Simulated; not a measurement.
# B₃N₃O: single-point calculation (part 1 of 2)

The run: single-point calculation of B₃N₃O (slab, 7 atoms in the cell). Method and program: DFT PBE+D3(BJ), scalar-relativistic, plane waves, PAW, spin-polarised.

The structure derives from a Materials Project entry. It belongs to a series of runs on one base structure; here: O lifted by +2.00 A from its best place. Figures and captions count atoms from 1; the log counts them from 0 in places.

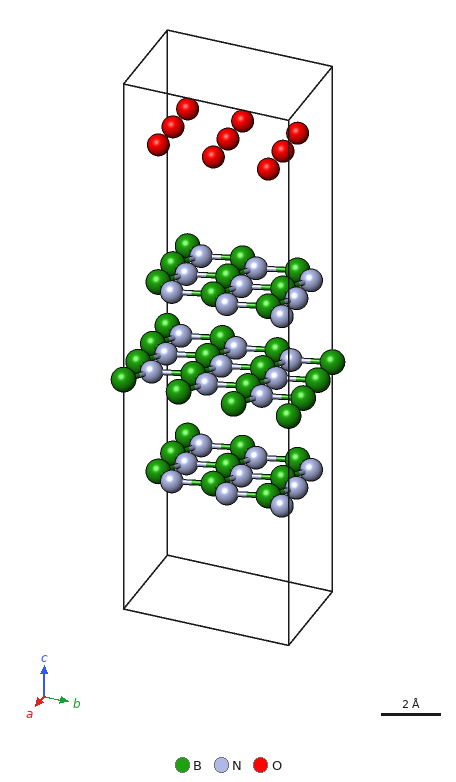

The structure (ball-and-stick view of the 3 × 3 repeat of the cell, with the vacuum cut short, seen slightly off an axis).

Input
```yaml
crystal:
  lattice:
    - [2.5051851807, 0.0, 0.0]
    - [1.2500915888, 2.1709960408, 0.0]
    - [0.0, 0.0, 25.6789643789]
  atoms:
    - { symbol: B, position: [0.4998931263, 0.4998931263, 0.3310102337] }
    - { symbol: "N", position: [0.8334068837, 0.8334068837, 0.3310102337] }
    - { symbol: B, position: [0.9998931263, 0.9998931263, 0.4610576196] }
    - { symbol: "N", position: [0.3334068837, 0.3334068837, 0.4610576196] }
    - { symbol: B, position: [0.4998931263, 0.4998931263, 0.5911050055] }
    - { symbol: "N", position: [0.8334068837, 0.8334068837, 0.5911050055] }
    - { symbol: O, position: [0.4998931263, 0.4998931263, 0.7794586904], spin: 2.0 }
basis:
  ecutwfc: 420
kpoints:
  mp_grid: { grid: [12, 12, 1] }
hamiltonian:
  xc: pbe
  dispersion: d3bj
scf:
  occupations: { method: gaussian, width: 0.05 }
output:
  forces: true
  stress: true
  eigenvalues: true
  populations: true
  write_density: true
  write_potential: true
  elf: true
  volumetric_format: npy
magnetization:
  spin_polarized: true
efield:
  axis: 3
  dipole_correction: true
  ramp_width: 0.04
```

Machine: 1 thread of Intel Xeon (Granite Rapids), 32 GiB of memory available, shared host.

Command:
```bash
dft run input.yaml --threads 1 --pin off --max-ram 2560MiB --backend cpu --events-out ev --progress --plain --runs-dir out
```

Log
```
Engine: dft, x86_64-unknown-linux-gnu
Pseudopotentials: kind: paw
Pseudopotential: B, paw, valence charge 3, recommended cutoff 420 eV (normal), B.paw
Pseudopotential: N, paw, valence charge 5, recommended cutoff 420 eV (normal), N.paw
Pseudopotential: O, paw, valence charge 6, recommended cutoff 420 eV (normal), O.paw
Functional definition: PBE
  parameter kappa = 0.804
  parameter beta = 0.06672455060314922
  exchange = pbe_x(kappa = kappa, mu = beta*pi^2/3)
  correlation = pbe_c(beta = beta)
Crystal: 7 atoms, lattice volume = 139.661 Å³
Basis set: ecut = 420 eV, 2719 PW (Γ), exchange–correlation on 36×36×360 points (8 copies of the dense FFT grid, shifted against one another)
Bands: 23, of which v1, the nominal top of the filled ones, is band 15 counted from 1 (14 counted from 0)
Symmetry: 2 space group operations
k-points: 43 of 144 (time reversal used)
Non-local potential: B, projectors of the file, l = 0: 2, l = 1: 2, l = 2: 1
Non-local potential: N, projectors of the file, l = 0: 2, l = 1: 2, l = 2: 1
Non-local potential: O, projectors of the file, l = 0: 2, l = 1: 2, l = 2: 1
PAW form: soft (Blöchl's): semilocal exchange-correlation on the pseudo side does not see the compensation charge
PAW one-centre angular grid: B, 110 points (default); XC on 64 Gauss nodes
PAW one-centre angular grid: N, 110 points (default); XC on 64 Gauss nodes
PAW one-centre angular grid: O, 110 points (default); XC on 64 Gauss nodes
Starting moments: Σ|m| = 2 μB on 1 of 7 sites
Initial wavefunctions: pseudopotential atomic-orbital guess
Functional: x = pbe(κ = 0.804, μ = 0.2195149727645171), c = pbe(β = 0.06672455060314922)
SCF iter   1: F=—  HF=-2195.638013 eV  |F-HF|=—  |Δ(HF+E_count)|=         —  Δρ=5.24e-2 (↑5.23e-2 ↓5.24e-2)  dr2=1.51e1  dr2_m=6.13e-2  M=2.000 μB ∫|m|=2.003 μB  β_m=1.00  ethr=3.10e-3  p=-0.000 e·Å  D=-8.92e-7 V/Å  ΔV_dip=0.00 eV  dr2_dipole=5.63e-6  V_vac-E_F(+/−)=7.85/7.85 eV  ⟨swp⟩=7.5  Hψ=11274  notcnv=0
efield: sawtooth ramp at fractional position 0.0352 (placed from the atoms, in the widest stretch of the axis that holds none; the zero of the levels goes with the place), width 0.0400; the density the first Hamiltonian is built on has a dipole p = -0.000 e·Å; the dipole correction subtracts the counter field D = -8.92e-7 V/Å, which shifts the + side's vacuum level by +0.00 eV against the − side's; the planar-averaged density in the ramp window peaks in size at 2.6e-6 e/Å³
preconditioner: auto → none  [insulator: Δε(μ)=0.179 eV  Ē_g=16.125 eV  σ=0.050 eV  W_gap=0.78  n_scr=16 (ndim 8)  ℏωp=17.2 eV  f_vac=0.475  D(μ)=0.58/eV (n_scr^D=6)  ε∞_Penn≈2.1]
SCF iter   2: F=—  HF=-2191.123702 eV  |F-HF|=—  |Δ(HF+E_count)|=    4.51e0  Δρ=2.21e-2 (↑2.21e-2 ↓2.21e-2)  dr2=2.24e0  dr2_m=2.95e-3  M=2.000 μB ∫|m|=2.007 μB  β_m=1.00  ethr=3.10e-3  p=0.001 e·Å  D=1.15e-3 V/Å  ΔV_dip=-0.03 eV  dr2_dipole=5.99e-7  V_vac-E_F(+/−)=7.67/7.70 eV  ⟨swp⟩=3.3  Hψ=4871  notcnv=0  defer=205  κ⁻¹=1.0e0(r=1)
SCF iter   3: F=—  HF=-2190.705563 eV  |F-HF|=—  |Δ(HF+E_count)|=   4.18e-1  Δρ=2.76e-2 (↑1.55e-2 ↓2.76e-2)  dr2=1.25e1  dr2_m=1.68e-1  M=1.555 μB ∫|m|=1.579 μB  β_m=0.30  ethr=3.10e-3  p=0.000 e·Å  D=6.32e-4 V/Å  ΔV_dip=-0.02 eV  dr2_dipole=8.57e0  V_vac-E_F(+/−)=6.98/6.99 eV  ⟨swp⟩=3.1  Hψ=4330  notcnv=0  defer=212  κ⁻¹=2.7e-1(r=2)
SCF iter   4: F=—  HF=-2190.510301 eV  |F-HF|=—  |Δ(HF+E_count)|=   1.95e-1  Δρ=1.36e-2 (↑1.36e-2 ↓1.32e-2)  dr2=1.36e0  dr2_m=1.89e-3  M=1.858 μB ∫|m|=1.864 μB  β_m=1.00  ethr=3.10e-3  p=-0.038 e·Å  D=-4.87e-2 V/Å  ΔV_dip=1.25 eV  dr2_dipole=3.19e-1  V_vac-E_F(+/−)=7.59/6.34 eV  ⟨swp⟩=2.0  Hψ=2842  notcnv=0  defer=222  κ⁻¹=6.8e-3(r=3)
SCF iter   5: F=—  HF=-2190.527934 eV  |F-HF|=—  |Δ(HF+E_count)|=   1.76e-2  Δρ=1.17e-2 (↑1.15e-2 ↓1.17e-2)  dr2=3.97e0  dr2_m=5.13e-4  M=1.804 μB ∫|m|=1.813 μB  β_m=0.30  ethr=3.10e-3  p=-0.023 e·Å  D=-2.92e-2 V/Å  ΔV_dip=0.75 eV  dr2_dipole=3.30e0  V_vac-E_F(+/−)=7.59/6.85 eV  ⟨swp⟩=2.8  Hψ=3259  notcnv=0  defer=232  κ⁻¹=2.7e-3(r=4)
SCF iter   6: F=—  HF=-2190.448844 eV  |F-HF|=—  |Δ(HF+E_count)|=   7.91e-2  Δρ=7.18e-3 (↑5.37e-3 ↓7.18e-3)  dr2=1.28e-1  dr2_m=3.20e-2  M=2.000 μB ∫|m|=2.004 μB  β_m=1.00  ethr=3.10e-3  p=-0.094 e·Å  D=-1.22e-1 V/Å  ΔV_dip=3.14 eV  dr2_dipole=1.27e-2  V_vac-E_F(+/−)=7.82/4.68 eV  ⟨swp⟩=2.9  Hψ=3210  notcnv=0  defer=191  κ⁻¹=1.3e-3(r=5)
SCF iter   7: F=—  HF=-2190.445246 eV  |F-HF|=—  |Δ(HF+E_count)|=   3.60e-3  Δρ=2.55e-3 (↑2.36e-3 ↓2.55e-3)  dr2=8.37e-2  dr2_m=1.93e-4  M=2.000 μB ∫|m|=2.005 μB  β_m=1.00  ethr=4.25e-4  p=-0.095 e·Å  D=-1.24e-1 V/Å  ΔV_dip=3.17 eV  dr2_dipole=1.34e-2  V_vac-E_F(+/−)=7.66/4.49 eV  ⟨swp⟩=2.3  Hψ=3001  notcnv=0  defer=189  κ⁻¹=8.4e-5(r=6)
SCF iter   8: F=—  HF=-2190.437066 eV  |F-HF|=—  |Δ(HF+E_count)|=   8.18e-3  Δρ=1.44e-3 (↑1.34e-3 ↓1.44e-3)  dr2=5.48e-2  dr2_m=4.97e-5  M=2.000 μB ∫|m|=2.005 μB  β_m=1.20  ethr=2.79e-4  p=-0.092 e·Å  D=-1.19e-1 V/Å  ΔV_dip=3.06 eV  dr2_dipole=1.37e-2  V_vac-E_F(+/−)=7.62/4.55 eV  ⟨swp⟩=3.0  Hψ=2450  notcnv=0  defer=189
Mixer restart at iter 8: flushing history
spin-set hold released at iteration 8 (site moments contracting): the magnetisation degrees of freedom join the quasi-Newton model from the next iteration; the mixer history was flushed
SCF iter   9: F=—  HF=-2190.414556 eV  |F-HF|=—  |Δ(HF+E_count)|=   2.25e-2  Δρ=1.69e-3 (↑1.07e-3 ↓1.69e-3)  dr2=5.05e-2  dr2_m=6.28e-4  M=1.968 μB ∫|m|=1.973 μB  β_m=1.20  ethr=1.83e-4  p=-0.048 e·Å  D=-6.27e-2 V/Å  ΔV_dip=1.61 eV  dr2_dipole=3.49e-2  V_vac-E_F(+/−)=7.42/5.81 eV  ⟨swp⟩=3.1  Hψ=3667  notcnv=0  defer=220  κ⁻¹=1.0e0(r=1)
density mixer auto → broyden: gapped, with few screened modes (density of states about μ 0.62 of a free-electron gas's, 16 screened modes)
SCF iter  10: F=—  HF=-2190.421070 eV  |F-HF|=—  |Δ(HF+E_count)|=   6.51e-3  Δρ=1.08e-3 (↑7.12e-4 ↓1.08e-3)  dr2=2.43e-2  dr2_m=2.72e-4  M=2.000 μB ∫|m|=2.004 μB  β_m=1.20  ethr=1.68e-4  p=-0.081 e·Å  D=-1.05e-1 V/Å  ΔV_dip=2.69 eV  dr2_dipole=1.38e-2  V_vac-E_F(+/−)=7.56/4.88 eV  ⟨swp⟩=3.2  Hψ=3209  notcnv=0  defer=194  κ⁻¹=1.4e-2(r=2)
SCF iter  11: F=—  HF=-2190.416752 eV  |F-HF|=—  |Δ(HF+E_count)|=   4.32e-3  Δρ=1.23e-3 (↑8.51e-4 ↓1.23e-3)  dr2=1.86e-2  dr2_m=2.25e-4  M=1.972 μB ∫|m|=1.977 μB  β_m=1.20  ethr=8.11e-5  p=-0.063 e·Å  D=-8.13e-2 V/Å  ΔV_dip=2.09 eV  dr2_dipole=3.51e-4  V_vac-E_F(+/−)=7.43/5.35 eV  ⟨swp⟩=2.3  Hψ=2901  notcnv=0  defer=202  κ⁻¹=3.1e-3(r=3)
SCF iter  12: F=—  HF=-2190.419611 eV  |F-HF|=—  |Δ(HF+E_count)|=   2.86e-3  Δρ=1.12e-3 (↑5.61e-4 ↓1.12e-3)  dr2=2.25e-2  dr2_m=3.82e-4  M=2.000 μB ∫|m|=2.004 μB  β_m=1.20  ethr=6.19e-5  p=-0.070 e·Å  D=-9.13e-2 V/Å  ΔV_dip=2.34 eV  dr2_dipole=9.03e-3  V_vac-E_F(+/−)=7.57/5.22 eV  ⟨swp⟩=2.8  Hψ=2749  notcnv=0  defer=200  κ⁻¹=5.5e-4(r=4)
SCF iter  13: F=—  HF=-2190.414473 eV  |F-HF|=—  |Δ(HF+E_count)|=   5.14e-3  Δρ=3.61e-4 (↑1.82e-4 ↓3.61e-4)  dr2=2.11e-4  dr2_m=3.19e-5  M=1.984 μB ∫|m|=1.989 μB  β_m=1.20  ethr=6.19e-5  p=-0.056 e·Å  D=-7.24e-2 V/Å  ΔV_dip=1.86 eV  dr2_dipole=2.67e-5  V_vac-E_F(+/−)=7.48/5.62 eV  ⟨swp⟩=2.3  Hψ=2708  notcnv=0  defer=193  κ⁻¹=1.7e-4(r=5)
SCF iter  14: F=—  HF=-2190.414560 eV  |F-HF|=—  |Δ(HF+E_count)|=   8.70e-5  Δρ=2.09e-4 (↑1.68e-4 ↓2.09e-4)  dr2=1.77e-4  dr2_m=1.99e-6  M=1.983 μB ∫|m|=1.987 μB  β_m=1.20  ethr=7.04e-7  p=-0.055 e·Å  D=-7.10e-2 V/Å  ΔV_dip=1.82 eV  dr2_dipole=2.22e-5  V_vac-E_F(+/−)=7.48/5.65 eV  ⟨swp⟩=2.1  Hψ=2919  notcnv=0  defer=193  κ⁻¹=6.4e-5(r=6)
SCF iter  15: F=—  HF=-2190.414627 eV  |F-HF|=—  |Δ(HF+E_count)|=   6.69e-5  Δρ=1.17e-4 (↑8.37e-5 ↓1.17e-4)  dr2=1.27e-4  dr2_m=1.95e-6  M=1.982 μB ∫|m|=1.987 μB  β_m=1.20  ethr=5.91e-7  p=-0.054 e·Å  D=-7.06e-2 V/Å  ΔV_dip=1.81 eV  dr2_dipole=3.01e-5  V_vac-E_F(+/−)=7.48/5.67 eV  ⟨swp⟩=1.8  Hψ=2611  notcnv=0  defer=193  κ⁻¹=2.5e-5(r=7)
SCF iter  16: F=—  HF=-2190.414657 eV  |F-HF|=—  |Δ(HF+E_count)|=   3.05e-5  Δρ=1.64e-4 (↑7.95e-5 ↓1.64e-4)  dr2=4.66e-4  dr2_m=7.15e-6  M=1.981 μB ∫|m|=1.986 μB  β_m=1.20  ethr=4.23e-7  p=-0.054 e·Å  D=-7.02e-2 V/Å  ΔV_dip=1.80 eV  dr2_dipole=1.38e-4  V_vac-E_F(+/−)=7.48/5.67 eV  ⟨swp⟩=1.0  Hψ=1777  notcnv=0  defer=193  κ⁻¹=6.0e-6(r=8)
SCF iter  17: F=—  HF=-2190.414641 eV  |F-HF|=—  |Δ(HF+E_count)|=   1.59e-5  Δρ=1.14e-4 (↑3.89e-5 ↓1.14e-4)  dr2=1.64e-4  dr2_m=3.49e-6  M=1.985 μB ∫|m|=1.990 μB  β_m=1.20  ethr=4.23e-7  p=-0.055 e·Å  D=-7.13e-2 V/Å  ΔV_dip=1.83 eV  dr2_dipole=5.24e-5  V_vac-E_F(+/−)=7.50/5.67 eV  ⟨swp⟩=1.0  Hψ=1777  notcnv=0  defer=193  κ⁻¹=4.5e-6(r=8)
SCF iter  18: F=—  HF=-2190.414636 eV  |F-HF|=—  |Δ(HF+E_count)|=   5.08e-6  Δρ=7.53e-5 (↑2.43e-5 ↓7.53e-5)  dr2=6.62e-5  dr2_m=1.53e-6  M=1.985 μB ∫|m|=1.989 μB  β_m=1.20  ethr=4.23e-7  p=-0.055 e·Å  D=-7.12e-2 V/Å  ΔV_dip=1.83 eV  dr2_dipole=2.19e-5  V_vac-E_F(+/−)=7.49/5.67 eV  ⟨swp⟩=1.0  Hψ=1777  notcnv=0  defer=193  κ⁻¹=4.7e-7(r=8)
SCF iter  19: F=—  HF=-2190.414634 eV  |F-HF|=—  |Δ(HF+E_count)|=   2.34e-6  Δρ=5.23e-5 (↑2.07e-5 ↓5.23e-5)  dr2=4.06e-5  dr2_m=6.67e-7  M=1.984 μB ∫|m|=1.989 μB  β_m=1.20  ethr=2.21e-7  p=-0.055 e·Å  D=-7.11e-2 V/Å  ΔV_dip=1.83 eV  dr2_dipole=1.24e-5  V_vac-E_F(+/−)=7.49/5.67 eV  ⟨swp⟩=1.0  Hψ=1831  notcnv=0  defer=193  κ⁻¹=4.8e-7(r=8)
SCF iter  20: F=—  HF=-2190.414632 eV  |F-HF|=—  |Δ(HF+E_count)|=   2.24e-6  Δρ=1.68e-5 (↑6.28e-6 ↓1.68e-5)  dr2=4.23e-6  dr2_m=7.80e-8  M=1.984 μB ∫|m|=1.989 μB  β_m=1.20  ethr=1.35e-7  p=-0.055 e·Å  D=-7.10e-2 V/Å  ΔV_dip=1.82 eV  dr2_dipole=1.45e-6  V_vac-E_F(+/−)=7.49/5.67 eV  ⟨swp⟩=1.0  Hψ=1777  notcnv=0  defer=193  κ⁻¹=3.2e-7(r=8)
SCF iter  21: F=-2190.414631 eV  HF=-2190.414631 eV  |F-HF|=3.27e-9  |Δ(HF+E_count)|=   2.60e-7  Δρ=1.39e-6 (↑6.90e-7 ↓1.39e-6)  dr2=2.38e-9  dr2_m=3.34e-10  M=1.984 μB ∫|m|=1.988 μB  ethr=3.33e-10  p=-0.055 e·Å  D=-7.09e-2 V/Å  ΔV_dip=1.82 eV  dr2_dipole=4.42e-12  V_vac-E_F(+/−)=7.49/5.67 eV  ⟨swp⟩=18.1  Hψ=16978  notcnv=0
SCF 1 converged in 21 iterations: F = -2190.414631 eV  dr2 = 2.38e-9
  greatest PAW one-centre occupation: 0.899 electrons in one spin orbital (limit 2), on the O atom at site 6 (counted from 0), in its partial waves of l = 0
```

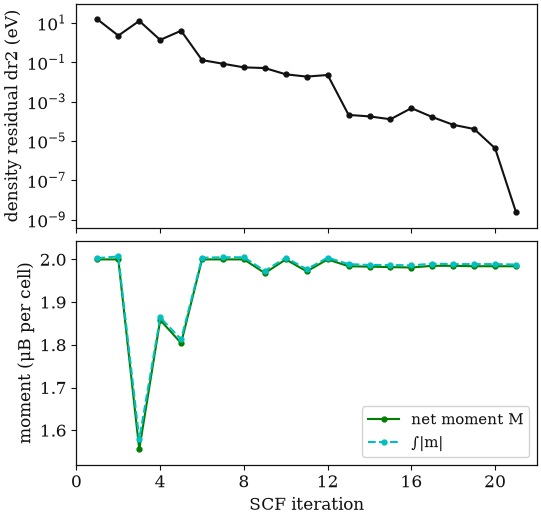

Convergence of the self-consistent field: density residual dr2 and magnetic moment against the SCF iteration. The residual falls unevenly and jumps up by a factor of two or more 3 times on the way down. The net moment starts and ends at 2.0 μB per cell.

Time and hardware: the PBE+D3(BJ) single point behind this (7 atoms in its input) took 26 s of wall time on one thread of Intel Xeon 6975P-C (Granite Rapids). The machine was shared with other jobs. The program was a development build.
